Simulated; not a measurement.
# Atoms in SrIr₂

SrIr₂ (space group Fd3̄m, No. 227), a = 7.638 Å. This is the relaxed structure, by PBEsol.

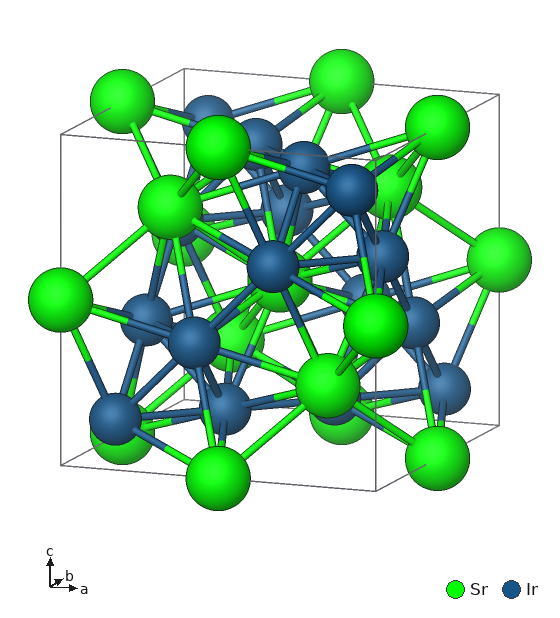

The frame is the conventional cell.

Each Sr has four Sr neighbours, 3.31 Å away, at the corners of a regular tetrahedron. Each Ir has six Sr and six Ir neighbours, six at 2.70 Å and six at 3.17 Å, at the corners of a distorted icosahedron.

With 8 formula units in a cell of 445.7 Å³ the density is 14.07 g/cm³.

Measured cost: 36 s on 4 threads of Arm Neoverse V2, shared host (cell relaxation, PBEsol, SrIr2, 6 atoms, k-mesh 12×12×12, cutoff 420 eV).
